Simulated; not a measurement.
## Run report: Al3Cu2, single-point calculation

System: Al3Cu2 (P-3m1, 10 atoms in the cell).
Method: DFT PBEsol, scalar-relativistic, plane waves, PAW, no spin polarisation.

The structure derives from a Materials Project entry. It belongs to a series of runs on one base structure; here: the relaxed cell repeated 2 times.

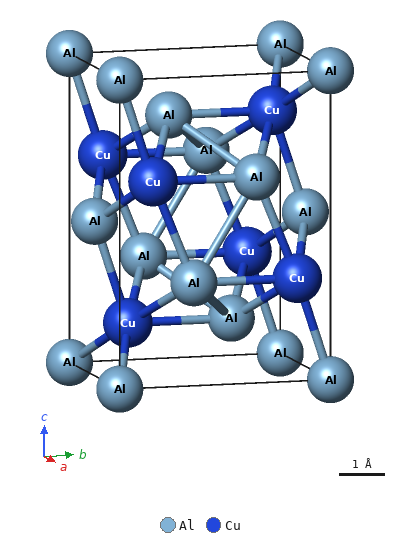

**Figure 1.** The input geometry (ball-and-stick view of the cell of the calculation, seen slightly off an axis). An atom can appear more than once, as a periodic image.

The input:
```yaml
crystal:
  lattice:
    - [-4.0985855951, 0.0, 0.0]
    - [0.0, 0.0, -4.9821008669]
    - [0.0, -7.0989584898, 0.0]
  atoms:
    - { symbol: Al, position: [0.5, 0.0, 0.5] }
    - { symbol: Al, position: [0.0, 0.0, 1.0] }
    - { symbol: Al, position: [0.5, 0.6484940111, 0.1666666667] }
    - { symbol: Al, position: [0.0, 0.6484940111, 0.6666666667] }
    - { symbol: Al, position: [0.0, 0.3515059889, 0.3333333333] }
    - { symbol: Al, position: [0.5, 0.3515059889, 0.8333333333] }
    - { symbol: Cu, position: [0.5, 0.1577100049, 0.1666666667] }
    - { symbol: Cu, position: [0.0, 0.1577100049, 0.6666666667] }
    - { symbol: Cu, position: [0.0, 0.8422899951, 0.3333333333] }
    - { symbol: Cu, position: [0.5, 0.8422899951, 0.8333333333] }
basis:
  ecutwfc: 420
kpoints:
  mp_grid: { grid: [12, 10, 8] }
hamiltonian:
  xc: pbesol
scf:
  occupations: { method: gaussian, width: 0.15 }
output:
  forces: true
  stress: true
  eigenvalues: true
```

Command:
```bash
dft run input.yaml --threads 2 --pin off --max-ram 5120MiB --backend cpu --events-out ev --progress --plain --runs-dir out
```

Output:
```
Engine: dft, x86_64-unknown-linux-gnu
Pseudopotentials: kind: paw
Pseudopotential: Al, paw, valence charge 3, recommended cutoff 420 eV (normal), Al.paw
Pseudopotential: Cu, paw, valence charge 19, recommended cutoff 420 eV (normal), Cu.paw
Functional definition: PBEsol
  exchange = pbesol_x
  correlation = pbesol_c
Crystal: 10 atoms, lattice volume = 144.958 Å³
Basis set: ecut = 420 eV, 2803 PW (Γ), exchange–correlation on 60×72×96 points (8 copies of the dense FFT grid, shifted against one another)
Bands: 57, of which v1, the nominal top of the filled ones, is band 47 counted from 1 (46 counted from 0)
Symmetry: 8 space group operations
Space group: P-3m1 (ITA 164), of the structure as read, at distance tolerance 5.3e-5 Å
k-points: 294 of 960
Non-local potential: Al, projectors of the file, l = 0: 2, l = 1: 2, l = 2: 1
Non-local potential: Cu, projectors of the file, l = 0: 3, l = 1: 2, l = 2: 3, l = 3: 1
PAW form: soft (Blöchl's): semilocal exchange-correlation on the pseudo side does not see the compensation charge
PAW frozen core: Al, regenerated for the run's functional, and the local potential with it (the file was generated under x = pbe(κ = 0.804, μ = 0.2195149727645171), c = pbe(β = 0.06672455060314922))
PAW frozen core: Cu, regenerated for the run's functional, and the local potential with it (the file was generated under x = pbe(κ = 0.804, μ = 0.2195149727645171), c = pbe(β = 0.06672455060314922))
PAW one-centre angular grid: Al, 110 points (default); XC on 64 Gauss nodes
PAW one-centre angular grid: Cu, 590 points (default); XC on 64 Gauss nodes
Initial density: superposition of atomic densities (neutral atoms: chi_scale 0, normalization atom), corrected by the library's trained network
Initial wavefunctions: pseudopotential atomic-orbital guess
Functional: x = pbesol(κ = 0.804, μ = 0.12345679012345678), c = pbesol(β = 0.046)
SCF iter   1: F=—  HF=-29504.113010 eV  |F-HF|=—  |Δ(HF+E_count)|=         —  Δρ=1.14e-2  dr2=1.15e-1  ethr=1.77e-3  ⟨swp⟩=9.8  Hψ=76119  notcnv=0  defer=26
preconditioner: auto → Kerker (q_TF=auto, 2.538 Å⁻¹)  [metal: Δε(μ)=0.002 eV  Ē_g=7.299 eV  σ=0.150 eV  W_gap=0.01  n_scr=38 (ndim 8)  ℏωp=24.3 eV  f_vac=0.001  D(μ)=2.47/eV (n_scr^D=10)]
SCF iter   2: F=—  HF=-29504.093350 eV  |F-HF|=—  |Δ(HF+E_count)|=   1.97e-2  Δρ=1.53e-3  dr2=5.70e-3  ethr=1.23e-4  ⟨swp⟩=2.0  Hψ=28124  notcnv=0  defer=87
SCF iter   3: F=—  HF=-29504.091690 eV  |F-HF|=—  |Δ(HF+E_count)|=   1.66e-3  Δρ=1.55e-3  dr2=5.01e-3  ethr=6.06e-6  ⟨swp⟩=2.0  Hψ=22015  notcnv=0  defer=89
SCF iter   4: F=—  HF=-29504.090758 eV  |F-HF|=—  |Δ(HF+E_count)|=   9.32e-4  Δρ=6.27e-4  dr2=1.15e-3  ethr=5.33e-6  ⟨swp⟩=1.0  Hψ=15892  notcnv=0  defer=87
SCF iter   5: F=—  HF=-29504.090508 eV  |F-HF|=—  |Δ(HF+E_count)|=   2.50e-4  Δρ=1.70e-4  dr2=8.38e-5  ethr=1.22e-6  ⟨swp⟩=2.0  Hψ=21041  notcnv=0  defer=87
SCF iter   6: F=—  HF=-29504.090357 eV  |F-HF|=—  |Δ(HF+E_count)|=   1.51e-4  Δρ=4.44e-5  dr2=4.36e-6  ethr=8.92e-8  ⟨swp⟩=2.1  Hψ=23832  notcnv=0  defer=87
SCF iter   7: F=—  HF=-29504.090357 eV  |F-HF|=—  |Δ(HF+E_count)|=   4.11e-7  Δρ=1.08e-5  dr2=1.62e-7  ethr=4.64e-9  ⟨swp⟩=2.0  Hψ=24892  notcnv=0  defer=87
SCF iter   8: F=-29504.090357 eV  HF=-29504.090357 eV  |F-HF|=4.34e-9  |Δ(HF+E_count)|=   1.71e-8  Δρ=1.97e-6  dr2=6.35e-9  ethr=1.06e-10  ⟨swp⟩=9.4  Hψ=67746  notcnv=0
SCF 1 converged in 8 iterations: F = -29504.090357 eV  dr2 = 6.35e-9
  greatest PAW one-centre occupation: 1.000 electrons in one spin orbital (limit 2), on the Cu atom at site 9 (counted from 0), in its partial waves of l = 0
SCF converged after 8 iterations
Free energy (F): -29504.090357 eV
Harris-Foulkes:  -29504.090357 eV  (|F-HF|=4.34e-9)
Internal energy: -29504.061995 eV  (E = F + TS)
E sigma→0 (E₀):  -29504.076176 eV
Entropy (-TS):   -0.028361 eV (-2.836 meV/atom)
Fermi energy:    11.255275 eV
--- Per-component energies (eV) ---
  E_band       = -1864.275771
  E_kinetic    = 1344.090270
  E_local      = -23267.163416  (includes V_loc(G=0)·N_el)
  E_nonlocal   = 1606.139746
  E_hartree    = 10442.664870
  E_xc         = -598.670573
  E_vxc        = -644.798202  (∫ρ·V_xc dr)
  E_paw        = -9216.445473  (= ΣΔE_a)
  E_vpaw       = -1787.872654  (= ΣTr[D̂ρ^β])
  E_aug_tail   = 0.001009  (compensation charges beyond the density's cutoff)
  E_ewald      = -9815.618071
  E_core_change = 0.939643  (= ΣΔE_core)
  E_smearing   = -0.028361  (= −TS)
  E_closure    = -0.000000  (closes the sum)
  Σ components = -29504.090357   (vs F -29504.090357, Δ=0.00e0)
--- Forces (eV/Å), atoms counted from 1 ---
  atom   1  Al     0.00000000     0.00000000     0.00000000
  atom   2  Al     0.00000000     0.00000000     0.00000000
  atom   3  Al    -0.00000000    -0.00162952    -0.00126763
  atom   4  Al    -0.00000000    -0.00162952    -0.00126763
  atom   5  Al     0.00000000     0.00162952     0.00126763
  atom   6  Al     0.00000000     0.00162952     0.00126763
  atom   7  Cu    -0.00000000    -0.00024783     0.00258307
  atom   8  Cu    -0.00000000    -0.00024783     0.00258307
  atom   9  Cu    -0.00000000     0.00024783    -0.00258307
  atom  10  Cu    -0.00000000     0.00024783    -0.00258307
  max |Σ_I F_I| component: 2.43e-17 eV/Å
--- Stress (GPa, compression-positive) ---
       -0.056379       0.000000       0.000000
        0.000000      -0.127312       0.006410
        0.000000       0.006410       0.157492
  P = ⅓ Tr σ = -0.0087 GPa (-0.087 kbar)
--- Band table (eV; the first three rows and the last of 294) ---
  k-point 0: bands = ["-102.7335", "-102.7331", "-102.7326", "-102.7321", "-60.2504", "-60.2495", "-60.2480", "-60.2444", "-60.2406", "-60.2405", "-60.2400", "-60.2373", "-60.2342", "-60.2335", "-60.2330", "-60.2324", "-0.0289", "2.5428", "3.1137", "4.8292", "5.1515", "5.3468", "5.9113", "5.9113", "5.9999", "6.2723", "6.2724", "6.3017", "6.3130", "6.6275", "6.6758", "6.7494", "6.7849", "6.7852", "6.9800", "7.0250", "7.1691", "7.1693", "7.2124", "7.6277", "7.6365", "8.1927", "8.2726", "8.6687", "10.5320", "11.0521", "11.0525", "11.2117", "11.6284", "12.6041", "12.6043", "13.7490", "14.1182", "14.3024", "15.0449", "16.0078", "16.0502"]
  k-point 1: bands = ["-102.7335", "-102.7331", "-102.7326", "-102.7321", "-60.2503", "-60.2496", "-60.2479", "-60.2446", "-60.2406", "-60.2403", "-60.2400", "-60.2374", "-60.2341", "-60.2335", "-60.2329", "-60.2324", "0.0175", "2.1347", "3.5651", "4.8531", "5.1570", "5.3445", "5.9209", "5.9259", "5.9749", "6.2622", "6.2785", "6.2998", "6.3059", "6.5601", "6.7185", "6.7293", "6.7802", "6.7818", "6.9777", "7.0608", "7.1412", "7.1685", "7.1943", "7.6462", "7.6557", "8.2263", "8.2849", "8.5731", "10.5554", "10.7122", "10.7952", "11.3170", "11.7380", "12.4940", "12.9155", "14.0868", "14.3489", "14.5540", "15.0662", "16.0007", "16.0131"]
  k-point 2: bands = ["-102.7335", "-102.7332", "-102.7325", "-102.7322", "-60.2503", "-60.2498", "-60.2475", "-60.2451", "-60.2405", "-60.2401", "-60.2399", "-60.2377", "-60.2341", "-60.2336", "-60.2329", "-60.2325", "0.1563", "1.5936", "4.2125", "4.9199", "5.1676", "5.3309", "5.9170", "5.9480", "5.9686", "6.2322", "6.2777", "6.2886", "6.2960", "6.4688", "6.6860", "6.7489", "6.7640", "6.7736", "6.9698", "7.0762", "7.1655", "7.1658", "7.1767", "7.6720", "7.7283", "8.1283", "8.3678", "8.5297", "9.6443", "10.3000", "11.0976", "11.6079", "12.1140", "12.1986", "13.5652", "14.4871", "14.7540", "14.8806", "15.1193", "15.4276", "15.7540"]
  k-point 293: bands = ["-102.7331", "-102.7331", "-102.7326", "-102.7326", "-60.2494", "-60.2494", "-60.2481", "-60.2481", "-60.2410", "-60.2410", "-60.2369", "-60.2369", "-60.2338", "-60.2338", "-60.2328", "-60.2328", "3.7056", "3.7056", "3.7931", "3.7931", "4.2337", "4.2337", "4.8981", "4.8981", "5.8957", "5.8957", "6.3594", "6.3594", "6.3986", "6.3986", "6.6079", "6.6079", "6.6301", "6.6301", "6.6498", "6.6498", "7.0009", "7.0009", "7.1016", "7.1016", "7.1687", "7.1687", "7.7775", "7.7775", "9.4865", "9.4865", "11.1023", "11.1023", "11.9981", "11.9981", "12.2093", "12.2093", "16.3717", "16.3717", "16.5990", "16.5990", "16.7695"]
```

Results in brief:

| quantity | value |
| --- | --- |
| outcome | converged |
| space group (tolerance 0.01 Å) | P-3m1 (164) |
| electrons treated | 94 |
| free energy | −29504.0904 eV |
| Fermi energy | 11.255 eV |
| gap on the k-point mesh | none (metallic) |
| pressure | −0.01 GPa |
| largest force (length of the vector) | 0.003 eV/Å |
| hardware | 2 threads of AMD EPYC (Zen 3), 189 GiB of memory available, shared host |
| wall time | 3.1 min (CPU time 6 min) |
| peak memory | 1.6 GiB |
